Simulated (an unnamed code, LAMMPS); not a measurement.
# A frame of amorphous poly(phenylene vinylene) with methane (capped chains of 2 units) from 250 K (138 atoms) under strain

How stiff is a frame of amorphous poly(phenylene vinylene) with methane (capped chains of 2 units) from 250 K (138 atoms), and how do its levels respond to strain?

Program: the unnamed code. Level of theory: Kohn-Sham DFT, LDA, PAW (set soft_2), plane waves. Results are calculated unless marked as measured.

**1. The starting structure**

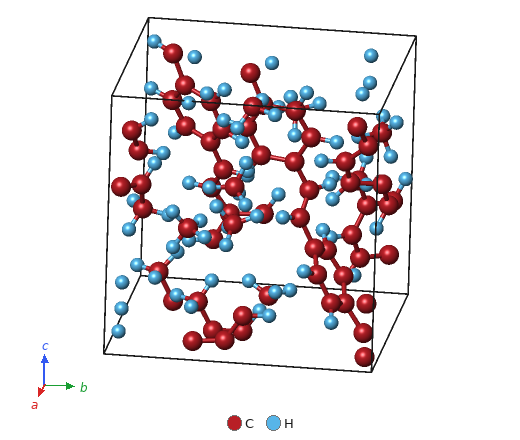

Start, viewed slightly off an axis; carbon red, hydrogen blue. Bonds to atoms that aren't drawn are left out. Some periodic images of atoms are drawn too.

The cell holds 138 atoms: 60 C and 78 H. Cell: a = 11.299 Å, b = 11.299 Å, c = 11.299 Å, α = 90.0°, β = 90.0°, γ = 90.0°. 3 poly(phenylene vinylene) chains of 2 units with methyl end groups, 6 methane placed at random, at 0.92 g/cm³; overlaps pushed apart, then 20 ps at 800 K with MMFF94 bonds, angles, torsions, charges and radii (Halgren, J. Comput. Chem. 17, 490 (1996)) in harmonic and 12-6 forms. Snapshot after 30 ps at 250 K and fixed volume.

What the set-up can't give: The network of contacts between molecules at the start is that of the classical potential that made the cell, and needn't be the one that DFT or experiment would give. Sampling is at Γ alone.

**2. Single point at the start**

A single point comes first, to see the forces before anything moves.

input.yaml

```yaml
crystal:
  lattice:
    - [11.29937, 0.0, 0.0]
    - [0.0, 11.29937, 0.0]
    - [0.0, 0.0, 11.29937]
  atoms:
    - { symbol: C, position: [0.93048, 0.51854, 0.97401] }
    - { symbol: C, position: [0.9755, 0.44605, 0.07822] }
    - { symbol: C, position: [0.98921, 0.51283, 0.18094] }
    - { symbol: C, position: [0.03444, 0.45671, 0.28216] }
    - { symbol: C, position: [0.05076, 0.33256, 0.27995] }
    - { symbol: C, position: [0.03977, 0.27244, 0.17289] }
    - { symbol: C, position: [0.99582, 0.32943, 0.07214] }
    - { symbol: C, position: [0.08287, 0.26541, 0.38545] }
    - { symbol: C, position: [0.14262, 0.31466, 0.477] }
    - { symbol: C, position: [0.17022, 0.26729, 0.59053] }
    - { symbol: C, position: [0.24769, 0.31941, 0.66523] }
    - { symbol: C, position: [0.26485, 0.27628, 0.77606] }
    - { symbol: C, position: [0.21618, 0.17116, 0.81552] }
    - { symbol: C, position: [0.14335, 0.11679, 0.73221] }
    - { symbol: C, position: [0.11326, 0.16561, 0.62538] }
    - { symbol: C, position: [0.22627, 0.12462, 0.93855] }
    - { symbol: C, position: [0.31263, 0.16446, 0.00878] }
    - { symbol: C, position: [0.33148, 0.1096, 0.12363] }
    - { symbol: H, position: [0.95648, 0.46628, 0.8956] }
    - { symbol: H, position: [0.8369, 0.54001, 0.97339] }
    - { symbol: H, position: [0.97194, 0.60694, 0.96065] }
    - { symbol: H, position: [0.96848, 0.60801, 0.18184] }
    - { symbol: H, position: [0.03872, 0.50967, 0.36296] }
    - { symbol: H, position: [0.06092, 0.18401, 0.16933] }
    - { symbol: H, position: [0.98428, 0.28555, 0.98756] }
    - { symbol: H, position: [0.04784, 0.17687, 0.38651] }
    - { symbol: H, position: [0.15775, 0.40752, 0.46509] }
    - { symbol: H, position: [0.28955, 0.40044, 0.63541] }
    - { symbol: H, position: [0.31499, 0.33225, 0.83943] }
    - { symbol: H, position: [0.10599, 0.03121, 0.76009] }
    - { symbol: H, position: [0.04661, 0.11801, 0.57706] }
    - { symbol: H, position: [0.17713, 0.04685, 0.9644] }
    [... 100 atom lines left out ...]
    - { symbol: H, position: [0.19888, 0.56469, 0.79317] }
    - { symbol: C, position: [0.38726, 0.38863, 0.34472] }
    - { symbol: H, position: [0.46336, 0.37472, 0.28589] }
    - { symbol: H, position: [0.40591, 0.32704, 0.41492] }
    - { symbol: H, position: [0.30541, 0.36066, 0.30621] }
    - { symbol: H, position: [0.38815, 0.47641, 0.38242] }
kpoints:
  mp_grid: { grid: [1, 1, 1] }
hamiltonian:
  xc: lda
scf:
  occupations: { method: gaussian, width: 0.05 }
output:
  forces: true
```

The run is started by

```console
$ dft run input.yaml --threads 4 --pin off --max-ram 8192MiB --backend cpu --events-out ev --progress --plain --runs-dir out
```

Numbers of over 12 decimals in the logs are rounded to 6 here.

What it wrote:

```text
[...]
Pseudopotentials: kind: paw
Pseudopotential: C, paw, valence charge 4, recommended cutoff 420 eV (normal), C.paw
Pseudopotential: H, paw, valence charge 1, recommended cutoff 420 eV (normal), H.paw
[... 3 lines on functional and potentials left out ...]
Crystal: 138 atoms, lattice volume = 1442.656 Å³
Basis set: ecut = 420 eV, 28257 PW (Γ)
Bands: 297, of which v1, the nominal top of the filled ones, is band 159 counted from 1 (158 counted from 0)
Symmetry: 1 space group operations
Space group: P1 (ITA 1), of the structure as read, at distance tolerance 1.1e-4 Å
k-points: 1
[... 6 lines on functional and potentials left out ...]
Initial density: superposition of atomic densities (neutral atoms: chi_scale 0, normalization atom), corrected by the library's trained network
Initial wavefunctions: pseudopotential atomic-orbital guess
[...]
SCF iter   1: F=—  HF=-15793.877583 eV  |F-HF|=—  |Δ(HF+E_count)|=         —  Δρ=8.27e-3  dr2=7.21e-1  ethr=1.77e-3  ⟨swp⟩=5.0  Hψ=1211  notcnv=0  defer=118
preconditioner: auto → Resta (q_TF=auto, 2.120 Å⁻¹)  ε∞=2.4  [insulator: Δε(μ)=2.348 eV  Ē_g=14.739 eV  σ=0.050 eV  W_gap=1.00  n_scr=250 (ndim 8)  ℏωp=17.4 eV  f_vac=0.200  D(μ)=0.00/eV (n_scr^D=0)  ε∞_Penn≈2.4]
SCF iter   2: F=—  HF=-15793.678493 eV  |F-HF|=—  |Δ(HF+E_count)|=   1.99e-1  Δρ=3.54e-3  dr2=1.21e-1  ethr=2.27e-4  ⟨swp⟩=3.0  Hψ=488  notcnv=0  defer=132
SCF iter   3: F=—  HF=-15793.646612 eV  |F-HF|=—  |Δ(HF+E_count)|=   3.19e-2  Δρ=9.29e-4  dr2=1.55e-2  ethr=3.79e-5  ⟨swp⟩=2.0  Hψ=287  notcnv=0  defer=19
automatic band count: iteration 3 solves 184 bands in place of 297: the levels show a gap, and the empty bands left out lie too high to hold charge; the band table lists the bands solved (type scf.n_extra_bands for more)
SCF iter   4: F=—  HF=-15793.644975 eV  |F-HF|=—  |Δ(HF+E_count)|=   1.64e-3  Δρ=3.01e-4  dr2=2.02e-3  ethr=4.87e-6  ⟨swp⟩=2.0  Hψ=318  notcnv=0  defer=19
SCF iter   5: F=—  HF=-15793.645070 eV  |F-HF|=—  |Δ(HF+E_count)|=   9.54e-5  Δρ=1.21e-4  dr2=3.24e-4  ethr=6.36e-7  ⟨swp⟩=2.0  Hψ=317  notcnv=0  defer=19
[...]
SCF iter   9: F=—  HF=-15793.643913 eV  |F-HF|=—  |Δ(HF+E_count)|=   6.36e-7  Δρ=3.27e-6  dr2=2.33e-7  ethr=3.14e-11  ⟨swp⟩=5.0  Hψ=678  notcnv=0
SCF iter  10: F=-15793.643913 eV  HF=-15793.643913 eV  |F-HF|=8.85e-9  |Δ(HF+E_count)|=   4.65e-9  Δρ=9.06e-7  dr2=1.61e-8  ethr=3.14e-11  ⟨swp⟩=4.0  Hψ=632  notcnv=0
SCF 1 converged in 10 iterations: F = -15793.643913 eV  dr2 = 1.61e-8
[...]
SCF converged after 10 iterations
Free energy (F): -15793.643913 eV
Harris-Foulkes:  -15793.643913 eV  (|F-HF|=8.85e-9)
Internal energy: -15793.643913 eV  (E = F + TS)
E sigma→0 (E₀):  -15793.643913 eV
Fermi energy:    0.783314 eV
--- Per-component energies (eV) ---
[...]
Σ components = -15793.643913   (vs F -15793.643913, Δ=0.00e0)
--- Forces (eV/Å), atoms counted from 1 ---
  atom   1  C      1.23350814    -0.76101673    -0.46108685
  atom   2  C     -1.57753379     4.12179394    -0.76230217
  atom   3  C      1.15364473    -1.14075883     1.27460383
  atom   4  C     -1.25147613     0.03254295    -1.02651501
[...]
atom 138  H     -0.15499927     0.65552576    -0.01271203
  max |Σ_I F_I| component: 7.31e-5 eV/Å
```

It took 3.1 s on 4 threads of AMD EPYC 9R45, shared host; peak memory 1.4 GiB; 11 s of CPU time.

The column dr2 measures how far the density is from self-consistency, as an energy; F and HF (Harris–Foulkes) agree once it is small.

The r.m.s. force at the start is 0.91 eV/Å.

**3. Cell and atoms relaxed**

The cell is relaxed with the atoms, since the starting lattice needn't suit this functional.

input.yaml

```yaml
crystal:
  lattice:
    - [11.29937, 0.0, 0.0]
    - [0.0, 11.29937, 0.0]
    - [0.0, 0.0, 11.29937]
  atoms:
    [... the 138 atom lines of step 2 ...]
kpoints:
  mp_grid: { grid: [1, 1, 1] }
hamiltonian:
  xc: lda
scf:
  occupations: { method: gaussian, width: 0.05 }
output:
  forces: true
relax:
  f_tol: 0.05
  max_steps: 150
  cell: {}
```

What it wrote:

```text
[...]
Crystal: 138 atoms, lattice volume = 1442.656 Å³
Basis set: ecut = 420 eV, 28257 PW (Γ)
Bands: 297, of which v1, the nominal top of the filled ones, is band 159 counted from 1 (158 counted from 0)
Symmetry: 1 space group operations
[...]
k-points: 1
[...]
SCF iter   1: F=—  HF=-15793.877584 eV  |F-HF|=—  |Δ(HF+E_count)|=         —  Δρ=8.27e-3  dr2=7.21e-1  ethr=1.77e-3  ⟨swp⟩=5.0  Hψ=1211  notcnv=0  defer=118
[...]
SCF iter   9: F=—  HF=-15793.643913 eV  |F-HF|=—  |Δ(HF+E_count)|=   6.30e-7  Δρ=3.11e-6  dr2=2.12e-7  ethr=3.14e-11  ⟨swp⟩=4.0  Hψ=772  notcnv=0
SCF iter  10: F=-15793.643913 eV  HF=-15793.643913 eV  |F-HF|=7.85e-9  |Δ(HF+E_count)|=   9.13e-9  Δρ=8.90e-7  dr2=1.57e-8  ethr=3.14e-11  ⟨swp⟩=4.0  Hψ=745  notcnv=0
SCF 1 converged in 10 iterations: F = -15793.643913 eV  dr2 = 1.57e-8
[...]
relax step   1: F+E_penalty+E_count = -15793.64391331 eV  Δ(F+E_penalty+E_count) = +0.000e0 eV  max|allowed force component| = 4.122e0 eV/Å  Δτ_max = 0.0000 Å  P = +2.194 GPa  Ω = 1442.656 Å³  (10 SCF iters, dr2 threshold 1.00e-7 eV, accepted)
[... from here on, the SCF cycles and remarks between the steps are left out ...]
relax step   2: F+E_penalty+E_count = -15797.60307863 eV  Δ(F+E_penalty+E_count) = -3.959e0 eV  max|allowed force component| = 1.654e0 eV/Å  Δτ_max = 0.1946 Å  P = -0.162 GPa  Ω = 1426.625 Å³  energy of the carried Pulay correction = +3.884e-2 eV  (7 SCF iters, dr2 threshold 1.38e-5 eV, accepted)
relax step   3: F+E_penalty+E_count = -15798.60076047 eV  Δ(F+E_penalty+E_count) = -9.977e-1 eV  max|allowed force component| = 4.819e-1 eV/Å  Δτ_max = 0.1944 Å  P = -0.694 GPa  Ω = 1384.087 Å³  energy of the carried Pulay correction = +1.440e-1 eV  (7 SCF iters, dr2 threshold 1.38e-5 eV, accepted)
relax step   4: F+E_penalty+E_count = -15799.01321644 eV  Δ(F+E_penalty+E_count) = -4.125e-1 eV  max|allowed force component| = 3.771e-1 eV/Å  Δτ_max = 0.1946 Å  P = -0.450 GPa  Ω = 1336.483 Å³  energy of the carried Pulay correction = +2.656e-1 eV  (7 SCF iters, dr2 threshold 1.38e-5 eV, accepted)
relax step   5: F+E_penalty+E_count = -15799.23676517 eV  Δ(F+E_penalty+E_count) = -2.235e-1 eV  max|allowed force component| = 1.652e-1 eV/Å  Δτ_max = 0.1950 Å  P = -0.060 GPa  Ω = 1309.537 Å³  energy of the carried Pulay correction = +3.362e-1 eV  (7 SCF iters, dr2 threshold 8.89e-6 eV, accepted)
relax step   6: F+E_penalty+E_count = -15799.36035496 eV  Δ(F+E_penalty+E_count) = -1.236e-1 eV  max|allowed force component| = 1.819e-1 eV/Å  Δτ_max = 0.1920 Å  P = -0.132 GPa  Ω = 1300.344 Å³  energy of the carried Pulay correction = +3.607e-1 eV  (8 SCF iters, dr2 threshold 1.71e-6 eV, accepted)
relax step   7: F+E_penalty+E_count = -15799.47194305 eV  Δ(F+E_penalty+E_count) = -1.116e-1 eV  max|allowed force component| = 1.727e-1 eV/Å  Δτ_max = 0.1950 Å  P = -0.130 GPa  Ω = 1289.579 Å³  energy of the carried Pulay correction = +3.895e-1 eV  (8 SCF iters, dr2 threshold 2.07e-6 eV, accepted)
relax step   8: F+E_penalty+E_count = -15799.55430873 eV  Δ(F+E_penalty+E_count) = -8.237e-2 eV  max|allowed force component| = 9.787e-2 eV/Å  Δτ_max = 0.1928 Å  P = -0.149 GPa  Ω = 1284.958 Å³  energy of the carried Pulay correction = +4.019e-1 eV  (8 SCF iters, dr2 threshold 1.86e-6 eV, accepted)
relax step   9: F+E_penalty+E_count = -15799.61208533 eV  Δ(F+E_penalty+E_count) = -5.778e-2 eV  max|allowed force component| = 2.409e-1 eV/Å  Δτ_max = 0.1949 Å  P = -0.149 GPa  Ω = 1278.840 Å³  energy of the carried Pulay correction = +4.185e-1 eV  (9 SCF iters, dr2 threshold 5.99e-7 eV, accepted)
relax step  10: F+E_penalty+E_count = -15799.63733519 eV  Δ(F+E_penalty+E_count) = -2.525e-2 eV  max|allowed force component| = 2.424e-1 eV/Å  Δτ_max = 0.1951 Å  P = +0.091 GPa  Ω = 1280.753 Å³  energy of the carried Pulay correction = +4.133e-1 eV  (7 SCF iters, dr2 threshold 3.63e-6 eV, accepted)
relax step  11: F+E_penalty+E_count = -15799.65741339 eV  Δ(F+E_penalty+E_count) = -2.008e-2 eV  max|allowed force component| = 5.413e-1 eV/Å  Δτ_max = 0.1945 Å  P = -0.368 GPa  Ω = 1276.204 Å³  energy of the carried Pulay correction = +4.256e-1 eV  (7 SCF iters, dr2 threshold 3.67e-6 eV, accepted)
relax step  12: F+E_penalty+E_count = -15799.65413260 eV  Δ(F+E_penalty+E_count) = +3.281e-3 eV  max|allowed force component| = 5.218e-1 eV/Å  Δτ_max = 0.1260 Å  P = +0.049 GPa  Ω = 1275.387 Å³  energy of the carried Pulay correction = +4.278e-1 eV  (6 SCF iters, dr2 threshold 1.38e-5 eV, rejected (line search))
relax step  13: F+E_penalty+E_count = -15799.70889891 eV  Δ(F+E_penalty+E_count) = -5.149e-2 eV  max|allowed force component| = 1.798e-1 eV/Å  Δτ_max = 0.0630 Å  P = -0.089 GPa  Ω = 1271.849 Å³  energy of the carried Pulay correction = +4.374e-1 eV  (11 SCF iters, accepted)
[...]
relax step  48: F+E_penalty+E_count = -15799.88026858 eV  Δ(F+E_penalty+E_count) = -1.786e-3 eV  max|allowed force component| = 2.326e-1 eV/Å  Δτ_max = 0.1540 Å  P = -0.067 GPa  Ω = 1264.547 Å³  energy of the carried Pulay correction = +4.574e-1 eV  (7 SCF iters, dr2 threshold 8.17e-7 eV, rejected (line search))
relax step  49: F+E_penalty+E_count = -15799.88125027 eV  Δ(F+E_penalty+E_count) = -2.767e-3 eV  max|allowed force component| = 1.071e-1 eV/Å  Δτ_max = 0.0752 Å  P = +0.030 GPa  Ω = 1265.552 Å³  energy of the carried Pulay correction = +4.546e-1 eV  (10 SCF iters, accepted)
relax step  50: F+E_penalty+E_count = -15799.88488798 eV  Δ(F+E_penalty+E_count) = -3.638e-3 eV  max|allowed force component| = 5.936e-2 eV/Å  Δτ_max = 0.0668 Å  P = -0.009 GPa  Ω = 1264.700 Å³  energy of the carried Pulay correction = +4.570e-1 eV  (7 SCF iters, dr2 threshold 7.17e-7 eV, accepted)
relax step  51: F+E_penalty+E_count = -15799.88696818 eV  Δ(F+E_penalty+E_count) = -2.080e-3 eV  max|allowed force component| = 8.135e-2 eV/Å  Δτ_max = 0.0278 Å  P = -0.021 GPa  Ω = 1264.220 Å³  energy of the carried Pulay correction = +4.583e-1 eV  (7 SCF iters, dr2 threshold 2.20e-7 eV, accepted)
relax step  52: F+E_penalty+E_count = -15799.88871032 eV  Δ(F+E_penalty+E_count) = -1.742e-3 eV  max|allowed force component| = 4.736e-2 eV/Å  Δτ_max = 0.0218 Å  P = -0.020 GPa  Ω = 1263.849 Å³  energy of the carried Pulay correction = +4.593e-1 eV  (6 SCF iters, dr2 threshold 4.14e-7 eV, accepted)
relax step  53: F+E_penalty+E_count = -15799.64689109 eV  Δ(F+E_penalty+E_count) = +2.418e-1 eV  max|allowed force component| = 5.337e-2 eV/Å  Δτ_max = 0.0000 Å  P = -0.265 GPa  Ω = 1263.849 Å³  stress off target by 3.53e-1 GPa  SCF on the basis re-selected at this cell (its energy is not comparable with the rows above)  (7 SCF iters)
relax step  54: F+E_penalty+E_count = -15799.76471899 eV  Δ(F+E_penalty+E_count) = -1.178e-1 eV  max|allowed force component| = 4.617e-1 eV/Å  Δτ_max = 0.1970 Å  P = -0.225 GPa  Ω = 1232.292 Å³  energy of the carried Pulay correction = +8.422e-2 eV  (9 SCF iters, dr2 threshold 3.12e-7 eV, accepted)
relax step  55: F+E_penalty+E_count = -15799.81033965 eV  Δ(F+E_penalty+E_count) = -4.562e-2 eV  max|allowed force component| = 2.710e-1 eV/Å  Δτ_max = 0.1931 Å  P = +0.063 GPa  Ω = 1214.746 Å³  energy of the carried Pulay correction = +1.300e-1 eV  (6 SCF iters, dr2 threshold 1.33e-5 eV, rejected (line search))
relax step  56: F+E_penalty+E_count = -15799.77451106 eV  Δ(F+E_penalty+E_count) = -9.792e-3 eV  max|allowed force component| = 3.809e-1 eV/Å  Δτ_max = 0.0966 Å  P = +0.009 GPa  Ω = 1223.377 Å³  energy of the carried Pulay correction = +1.073e-1 eV  (11 SCF iters, rejected (line search))
relax step  57: F+E_penalty+E_count = -15799.80107601 eV  Δ(F+E_penalty+E_count) = -3.636e-2 eV  max|allowed force component| = 1.121e-1 eV/Å  Δτ_max = 0.0466 Å  P = +0.041 GPa  Ω = 1225.156 Å³  energy of the carried Pulay correction = +1.029e-1 eV  (10 SCF iters, accepted)
relax step  58: F+E_penalty+E_count = -15799.77405380 eV  Δ(F+E_penalty+E_count) = +2.702e-2 eV  max|allowed force component| = 1.208e0 eV/Å  Δτ_max = 0.1000 Å  P = -0.005 GPa  Ω = 1223.644 Å³  energy of the carried Pulay correction = +1.063e-1 eV  (7 SCF iters, dr2 threshold 7.86e-7 eV, rejected (line search))
relax step  59: F+E_penalty+E_count = -15799.81892209 eV  Δ(F+E_penalty+E_count) = -1.785e-2 eV  max|allowed force component| = 3.361e-2 eV/Å  Δτ_max = 0.0488 Å  P = +0.020 GPa  Ω = 1221.304 Å³  energy of the carried Pulay correction = +1.127e-1 eV  (10 SCF iters, accepted)
relax step  60: F+E_penalty+E_count = -15799.71396366 eV  Δ(F+E_penalty+E_count) = +1.050e-1 eV  max|allowed force component| = 3.288e-2 eV/Å  Δτ_max = 0.0000 Å  P = -0.038 GPa  Ω = 1221.304 Å³  stress off target by 9.01e-2 GPa  SCF on the basis re-selected at this cell (its energy is not comparable with the rows above)  (6 SCF iters)
relax step  61: F+E_penalty+E_count = -15799.75659740 eV  Δ(F+E_penalty+E_count) = -4.263e-2 eV  max|allowed force component| = 3.381e-2 eV/Å  Δτ_max = 0.0491 Å  P = -0.004 GPa  Ω = 1210.849 Å³  energy of the carried Pulay correction = +3.036e-2 eV  (9 SCF iters, dr2 threshold 2.03e-8 eV, accepted)
relax step  62: F+E_penalty+E_count = -15799.73648210 eV  Δ(F+E_penalty+E_count) = +2.012e-2 eV  max|allowed force component| = 3.372e-2 eV/Å  Δτ_max = 0.0000 Å  P = -0.017 GPa  Ω = 1210.849 Å³  stress off target by 4.63e-2 GPa  SCF on the basis re-selected at this cell (its energy is not comparable with the rows above)  (5 SCF iters)
[...]
SCF converged after 5 iterations
Free energy (F): -15799.736482 eV
[...]
Internal energy: -15799.736482 eV  (E = F + TS)
E sigma→0 (E₀):  -15799.736482 eV
Fermi energy:    1.671064 eV
[...]
Σ components = -15799.736482   (vs F -15799.736482, Δ=0.00e0)
--- Forces (eV/Å), atoms counted from 1 ---
  atom   1  C     -0.00725794    -0.00441373    -0.01281277
  atom   2  C      0.00661970    -0.00488786     0.00880309
  atom   3  C     -0.00202942     0.00428253    -0.00918269
  atom   4  C      0.00123880     0.00311917    -0.00304377
[...]
atom 138  H      0.00067290    -0.00065532    -0.00060593
  max |Σ_I F_I| component: 1.12e-5 eV/Å
--- Stress (GPa, compression-positive) ---
       -0.032400       0.003741      -0.028897
        0.003741      -0.034854      -0.013864
       -0.028897      -0.013864       0.017123
  P = ⅓ Tr σ = -0.0167 GPa (-0.167 kbar)
--- Relaxed structure (59 steps of the walk, 51 accepted, 3 SCFs on fresh bases) ---
  F+E_penalty+E_count = -15799.73648210 eV   max|allowed force component| = 3.372e-2 eV/Å   (the final SCF, on the basis selected at the relaxed cell)
  cell:  # Å, volume = 1210.8486 Å³
    - [10.113954, 0.234941, -0.278921]
    - [0.234941, 10.485986, -0.117054]
    - [-0.278921, -0.117054, 11.432003]
  atoms:
    - { symbol: C, position: [0.950668, 0.464521, 0.917720] }
    - { symbol: C, position: [0.968044, 0.423597, 0.040983] }
    - { symbol: C, position: [1.001815, 0.508030, 0.132145] }
    - { symbol: C, position: [0.025670, 0.467237, 0.245802] }
[...]
- { symbol: H, position: [0.421735, 0.519728, 0.350869] }
```

Elapsed: 3.4 min, on 4 threads; peak memory 1.5 GiB; 12 min of CPU time.

The relaxation converged after 59 steps, with a largest force component of 0.034 eV/Å.

[end of part 1 of 3]

[Logs are printed without paths, hosts, clocks, repeated set-up lines and the standing remarks that a program may print on its own settings, such as how far it seeks lower states.]

[Hosts, paths, dates, database ids (printed as entryN), source tags and the programs' standing remarks are cut or masked in the printed files.]

[The MMFF94 radii named for the starting cell were scaled by 0.96; in molecules described by MMFF94, hydrogen bound to N, O or S took a small fixed 12-6 site in their place.]
